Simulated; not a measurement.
# SiC (P6_3mc): Se_C, q = 0, part 2 of 2

Wanted: the geometry of Se_C at charge 0 in SiC (P6_3mc), and the states that it brings. We take a cell of 108 host atoms with 1 C taken out and 1 Se put in.

Plane-wave PAW DFT, r2SCAN; relaxation and single points of a defect supercell.

So far: Starting point; Relaxation, r2SCAN.

### Step 3. Single point

Level of this step: plane-wave PAW DFT, r2SCAN; single point of a neutral defect supercell on the structure relaxed with r2SCAN; PAW set soft_1.

The relaxed structure is kept and the sampling changed to a 2×2×2 shifted mesh. This run also reports how far each state near the gap is spread, and the spin density at the nuclei.

The sampling is now a 2×2×2 shifted mesh.

File q0_M2.point/input.yaml:

```yaml
crystal:
  checkpoint: "../q0_M2.relax.run"
  host: checkpoint
basis:
  ecutwfc: 500
  xc_grid: 2
hamiltonian:
  xc: r2scan
  pseudopotentials: { kind: paw, paw: { folder: soft_1 } }
kpoints:
  mp_grid: { grid: [2, 2, 2], shift: [0.5, 0.5, 0.5] }
magnetization:
  spin_polarized: true
  initial_magnetization: 2
  spin_locking: { lock_magnetization: hard }
scf:
  occupations: { method: fermi_dirac, width: 0.01 }
  max_iter: 100
output:
  forces: true
  eigenvalues: true
  charged_corrections:
    epsilon: [7.09, 7.09, 7.35]
    static_epsilon: [10.43, 10.43, 10.95]
    defect_position: [0.555556, 0.444444, 0.541528]
  eigenstates: { localisation: true }
  populations: true
  efg: {}
  band_densities: [{ bands: [v1, v1] }, { bands: [c1, c1] }]
  write_density: true
  write_potential: true
  volumetric_format: npy
  elf: true
checkpoint:
  read: "../q0_M2.relax.run"
  write: "../q0_M2.point.run"
  compress: false
  write_wavefunctions: false
  write_every: 100000
```

On the command line:

```sh
$ dft run input.yaml --threads 4 --pin off --max-ram 15073MiB --backend cpu --events-out ev --progress --plain --runs-dir out
```

Numbers of over 12 decimals in the logs are rounded to 6 here.

What it wrote:

```text
[...]
crystal.checkpoint: the structure is that of <dir>, a `relax` run, at its step 15: its result, under r2scan at a charge of 0 e; 108 atoms read, 0 with a starting moment; crystal.structure_sha256 for this input is
[...]
Crystal: 108 atoms, lattice volume = 1116.095 Å³
Basis set: ecut = 500 eV, 28399 PW (Γ), exchange–correlation on 144×144×240 points (8 copies of the dense FFT grid, shifted against one another)
Bands: 331, of which v1, the nominal top of the filled ones, is band 222 counted from 1 (221 counted from 0)
Symmetry: 1 space group operations
[...]
k-points: 4 of 8 (time reversal used)
[...]
Stability of the state it starts from, as read at its close in the collinear treatment: not read, because the mixer in use, unlike msr1, does not test its closes by its own steps (another_mixer); its run was given moments
Starting moments: Σ|m| = 2 μB on 108 of 108 sites; this step starts from the density that it was given
[...]
SCF iter  12: F=-53352.516916 eV  HF=-53352.516916 eV  |F-HF|=1.27e-9  |Δ(HF+E_count)|=   8.32e-9  Δρ=6.28e-7 (↑5.93e-7 ↓6.28e-7)  dr2=1.23e-8  dr2_τ=4.68e-11  dr2_m=4.22e-10  M=2.000 μB ∫|m|=2.119 μB  ethr=1.60e-11  ⟨swp⟩=8.0  Hψ=13713  notcnv=0
SCF 1 converged in 12 iterations: F = -53352.516916 eV  dr2 = 1.23e-8
[...]
this state was not tested for a lower state beside it, because the mixer in use, unlike msr1, does not test its closes by its own steps (another_mixer; see scf.mixing.algorithm and scf.lower_state_search)
SCF converged after 12 iterations
Magnetization: 2.0000 μB (223.0000 up, 221.0000 down)
Absolute magnetization: 2.1223 μB (∫|ρ↑−ρ↓|, with the PAW one-centre terms)
[...]
Per-site moments (μB) at R_I (Å): [(0.00190294, 0.775187), (0.00318045, 0.770753), (0.00493359, 0.773229), [... 105 left out ...]
Free energy (F): -53352.516916 eV
[...]
Internal energy: -53352.516051 eV  (E = F + TS)
E sigma→0 (E₀):  -53352.516484 eV
Entropy (-TS):   -0.000865 eV (-0.008 meV/atom)
Fermi energy:    12.155532 (↑ 12.373031, ↓ 10.763309) eV
[...]
--- Forces (eV/Å), atoms counted from 1 ---
  atom   1  Si     0.01507934    -0.02235463     0.13471186
  atom   2  Si    -0.01921911     0.00570179    -0.05479758
  [... 8 atoms left out ...]
  atom  11  C     -0.14546685     0.11030337    -0.04263776
  [... 35 atoms left out ...]
  atom  47  C      0.05097661     0.05545549    -0.01583036
  [... 3 atoms left out ...]
  atom  51  Si     0.02729381    -0.02912672    -0.08216548
  [... 1 atom left out ...]
  atom  53  Si     0.15086956     0.02419155    -0.03072936
  [... 5 atoms left out ...]
  atom  59  Se     0.10503064    -0.03826582     0.04613495
  [... 11 atoms left out ...]
  atom  71  C     -0.08222785     0.01635224     0.00962739
  [... 17 atoms left out ...]
  atom  89  Si    -0.07887442     0.00614610    -0.01892415
  [... 5 atoms left out ...]
  atom  95  C     -0.00194530    -0.07884103    -0.06770747
  [... 5 atoms left out ...]
  atom 101  Si     0.06111815    -0.14361051    -0.04771801
  [... 5 atoms left out ...]
  atom 107  C     -0.16708344     0.06647360    -0.04218983
  [... 1 atom left out ...]
  max |Σ_I F_I| component: 3.61e-2 eV/Å
--- PAW observables at the nuclei: V_zz in 10²¹ V/m², potentials from the cell's mean, atoms counted from 1 ---
  [... 20 lines on atoms farther from the defect left out ...]
  atom  11  C  V_zz =    +0.681034   η = 0.5428   by run symmetry: allowed
            electrostatic potential = -418.520198 V   contact ρ = 865.626550 e/Å³   contact ρ_s (e/Å³): all electrons +0.141114, valence +0.133209
  [... 70 lines on atoms farther from the defect left out ...]
  atom  47  C  V_zz =    +0.686015   η = 0.6328   by run symmetry: allowed
[...]
atom  51  Si V_zz =    +7.202260   η = 0.0173   by run symmetry: allowed
[...]
atom  53  Si V_zz =    +7.206470   η = 0.0437   by run symmetry: allowed
[...]
atom  59  Se V_zz =    -3.449820   η = 0.3515   by run symmetry: allowed
[...]
atom  71  C  V_zz =    +0.587570   η = 0.7741   by run symmetry: allowed
[...]
atom  89  Si V_zz =    +6.037889   η = 0.0205   by run symmetry: allowed
[...]
atom  95  C  V_zz =    +0.703198   η = 0.5928   by run symmetry: allowed
[...]
atom 101  Si V_zz =    +7.180445   η = 0.0437   by run symmetry: allowed
[...]
atom 107  C  V_zz =    +0.674336   η = 0.5363   by run symmetry: allowed
[...]
--- Band table (eV; the first three rows and the last of 8) ---
[...]
[... further k-points left out ...]
--- Löwdin populations: 108 sites ---
  site symbol       q [e]    m [muB]
     0     Si      2.9336     0.0089
     1     Si      2.9358     0.0131
  [... 8 atoms left out ...]
    10      C      4.9791     0.0088
  [... 35 atoms left out ...]
    46      C      4.9829     0.0250
  [... 3 atoms left out ...]
    50     Si      3.0436     0.0762
  [... 1 atom left out ...]
    52     Si      3.0391     0.0555
  [... 5 atoms left out ...]
    58     Se     15.8977     0.0395
  [... 11 atoms left out ...]
    70      C      4.9848     0.0228
  [... 17 atoms left out ...]
    88     Si      3.0989     0.1991
  [... 5 atoms left out ...]
    94      C      4.9830     0.0256
  [... 5 atoms left out ...]
   100     Si      3.0396     0.0550
  [... 5 atoms left out ...]
   106      C      4.9791     0.0089
  [... 1 atom left out ...]
  spilling = 0.010590 (of n_electrons = 444.000000)
--- Band densities, each state counted as filled ---
  window                                       electrons  max residual (eV)  cut levels
  bands: [v1, v1]                    1.000000 + 1.000000             3.1e-4           0
  bands: [c1, c1]                    1.000000 + 1.000000             2.2e-4           0
```

Run time: 11 min. Hardware: 4 threads of Intel Xeon Platinum 8259CL at 2.50GHz (Skylake/Cascade Lake), shared host; peak memory 9.3 GiB.

The column dr2 measures how far the density is from self-consistency, as an energy; F and HF (Harris–Foulkes) agree once it is small.

Under r2SCAN at a 2×2×2 shifted mesh the largest force component on this structure is 0.20 eV/Å, so it isn't at rest in these settings.

From eigenstates.tsv, first k-point; energies on the run's zero. The participation number counts the atoms that a state is spread over, of 108; bands count from 0.

| spin | band | energy (eV) | occupation | participation | largest share on | share |
| --- | --- | --- | --- | --- | --- | --- |
| down | 215 | 8.857 | 1.00 | 70.8 | C84 | 0.03 |
| down | 216 | 8.962 | 1.00 | 71.6 | C20 | 0.03 |
| down | 217 | 9.069 | 1.00 | 78.4 | C103 | 0.03 |
| down | 218 | 9.105 | 1.00 | 71.7 | C46 | 0.03 |
| down | 219 | 9.185 | 1.00 | 77.6 | C108 | 0.02 |
| down | 220 | 9.319 | 1.00 | 73.0 | C36 | 0.02 |
| down | 221 | 12.090 | 0.00 | 55.3 | Si51 | 0.05 |
| down | 222 | 12.399 | 0.00 | 90.3 | Si89 | 0.03 |
| down | 223 | 12.664 | 0.00 | 75.8 | Si64 | 0.02 |
| down | 224 | 12.745 | 0.00 | 87.8 | Si40 | 0.02 |
| down | 225 | 12.902 | 0.00 | 91.1 | Se59 | 0.02 |
| up | 217 | 9.056 | 1.00 | 78.6 | C103 | 0.02 |
| up | 218 | 9.090 | 1.00 | 71.7 | C46 | 0.03 |
| up | 219 | 9.169 | 1.00 | 76.8 | C7 | 0.02 |
| up | 220 | 9.308 | 1.00 | 72.2 | C36 | 0.02 |
| up | 221 | 11.697 | 1.00 | 33.9 | Si89 | 0.11 |
| up | 222 | 12.186 | 1.00 | 65.9 | Si89 | 0.04 |
| up | 223 | 12.552 | 0.00 | 78.4 | Si88 | 0.02 |
| up | 224 | 12.652 | 0.00 | 74.1 | Si4 | 0.02 |
| up | 225 | 12.792 | 0.00 | 88.8 | Si89 | 0.02 |
| up | 226 | 12.999 | 0.00 | 56.5 | Si51 | 0.06 |
| up | 227 | 13.273 | 0.00 | 45.8 | Si53 | 0.06 |

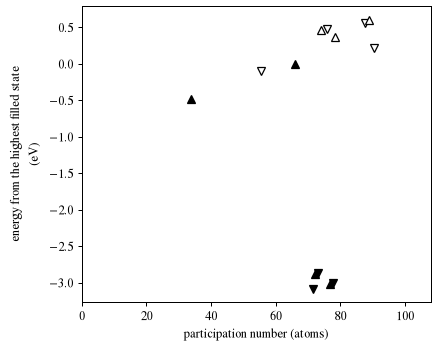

States next to the filling edge at the first k-point: energy against spread. Filled marks are occupied, open marks empty; triangles up and down are the spins.

Under r2SCAN at the first k-point of a 2×2×2 shifted mesh, the highest filled state is spin up, spread over 66 of 108 atoms, and the lowest empty one, 0.10 eV below it, is spin down, spread over 55 of 108 atoms.

Valence electrons by atom (Löwdin), nearest atoms first, with the excess over far atoms of the same element, which can also hold differences between inequivalent host sites (the log counts sites from 0):

| atom | distance from the centre (Å) | electrons | excess |
| --- | --- | --- | --- |
| Se59 | 0.03 | 15.898 | - |
| Si101 | 2.23 | 3.040 | 0.096 |
| Si53 | 2.23 | 3.039 | 0.095 |
| Si51 | 2.27 | 3.044 | 0.100 |
| Si89 | 2.32 | 3.099 | 0.155 |
| C47 | 3.11 | 4.983 | 0.002 |
| C95 | 3.11 | 4.983 | 0.002 |
| C11 | 3.11 | 4.979 | -0.002 |

The atoms' spheres hold 0.44 of the 2 μB, none over 0.04 μB.

Contact couplings A = (2/3) μ0 ge μB gN μN ρs / (2S h), for each element's most abundant magnetic isotope:

| atom | isotope | distance from the centre (Å) | contact spin density (e/Å³) | A (MHz) |
| --- | --- | --- | --- | --- |
| Se59 | 77Se | 0.03 | 3.55 | 225.0 |
| Si89 | 29Si | 2.32 | 0.501 | -33.0 |
| Si50 | 29Si | 3.15 | 0.500 | -32.9 |
| C95 | 13C | 3.11 | 0.361 | 30.1 |
| C47 | 13C | 3.11 | 0.356 | 29.7 |
| C23 | 13C | 3.12 | 0.296 | 24.7 |
| C71 | 13C | 3.12 | 0.291 | 24.2 |
| C81 | 13C | 4.37 | 0.230 | 19.1 |
| Si14 | 29Si | 4.45 | 0.280 | -18.5 |
| Si62 | 29Si | 4.45 | 0.276 | -18.2 |

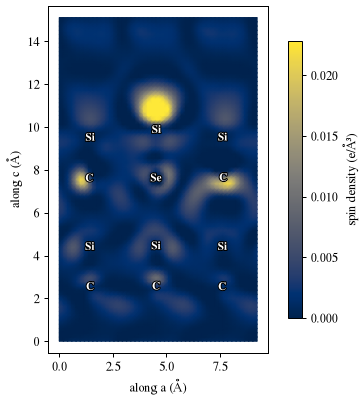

Spin density in the ac plane at fractional y = 0.444, through the centre, with atoms of Si and C and Se within 0.45 Å of it.

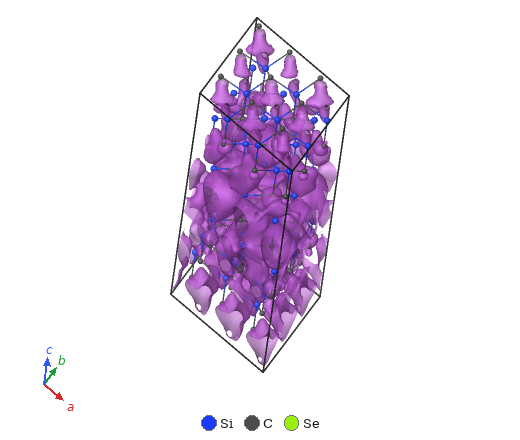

Surface of spin density = 0.0021 e/Å³, which holds about 70 % of the integral of its size. Bonds to atoms that aren't drawn are left out.

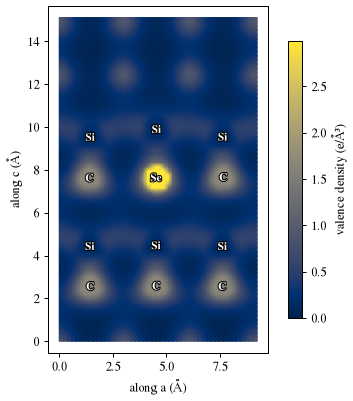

Valence density in the ac plane at fractional y = 0.444, through the centre, with atoms of Si and C and Se within 0.45 Å of it. It is the smooth field of the valence electrons, not physical close to the nuclei.

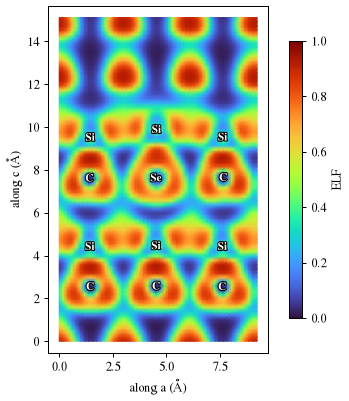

ELF in the ac plane at fractional y = 0.444, through the centre, with atoms of Si and C and Se within 0.45 Å of it. It is the smooth field of the valence electrons, not physical close to the nuclei.

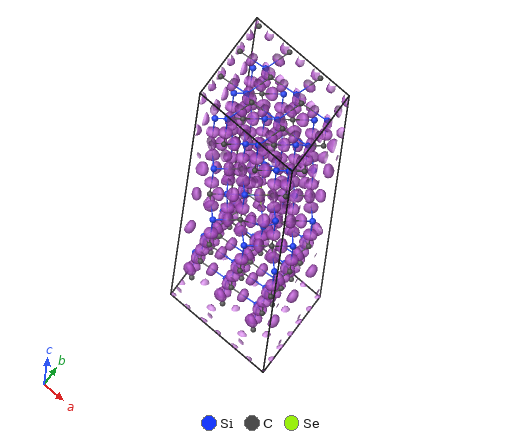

Surface of ELF = 0.85. Bonds to atoms that aren't drawn are left out.

From the caveats of place-levels on the r2SCAN run of this state at a 2×2×2 shifted mesh, each cut to its opening words:

- charge 0 (2 μB): its alignment with the host at atomic sites is doubtful: the mean over the far sites moves by -0.1122 eV from their farther parts to their nearer, more than [...]
- charge 0 (2 μB): its moments are held at its close (magnetization.spin_locking), by a field of 0.201 eV a Bohr magneton, and its energy and levels are of the state that this [...]
- charge 0 (2 μB): flagged: stability check not made

### Step 4. Summary of results

* charge: 0
* total moment: 2.00 μB, locked in the input
* energy over the lowest state of this charge, uncorrected: 0.30 eV
* energy gained in the first finished relaxation of this state as set up: 12.31 eV, from the randomly displaced start
* largest displacement from the ideal sites: 0.44 Å
* neighbours of Se59: Si 2.25, Si 2.25, Si 2.26, Si 2.30, C 3.09, C 3.09, C 3.11, C 3.11, C 3.13, C 3.13, C 3.13, C 3.14, C 3.14, C 3.14 Å
* move of Se59 off its site: 0.03 Å
* highest filled state at the first k-point: spin up, spread over 66 of 108 atoms
* lowest empty state at the first k-point: 0.10 eV below it, spin down, spread over 55 of 108 atoms

**Reading.** At charge 0 the cell relaxes by 12.31 eV from its start (a figure that depends in part on that start) in its first finished relaxation; after the last one (r2SCAN) atoms stand up to 0.44 Å from the ideal sites; at the first k-point the highest filled state is spread over 66 of 108 atoms and the lowest empty one lies 0.10 eV below it. place-levels (r2SCAN) holds charge 0 at 0 μB (lowest) and 2 μB (0.30 eV over the lowest), and puts (+1/0) at 2.22 eV and (0/−1) at 2.40 eV (with band filling) above the valence top, with a gap of 2.37 eV. Another run of this charge, with another spin or start, lies 0.30 eV lower under r2SCAN at a 2×2×2 shifted mesh, so this is not the ground state. The energy fell by 12.312 eV from the randomly displaced start; against the sites as typed, Si89 ends farthest off, by 0.44 Å, once the mean shift is taken out. Under r2SCAN the spin or a carrier reads as spread out; as far as it is, those hyperfine couplings shrink as the cell grows and aren't those of a centre alone. What this leaves open: r2SCAN makes the gap too small and tends to spread out bound carriers; force components of up to 0.20 eV/Å remain in a run at the final settings.

[Logs are printed without paths, hosts, clocks, repeated set-up lines and the standing remarks that a program may print on its own settings, such as how far it seeks lower states.]

[Hosts, paths, dates, database ids (printed as entryN), source tags and the programs' standing remarks are cut or masked in the printed files.]

[A defect's name tells the site on which it was built; relaxed atoms can leave that site.]

[For some hosts the program warned that the k-mesh of the response run may be too coarse for force constants and the static dielectric constant; such warnings are not shown here.]
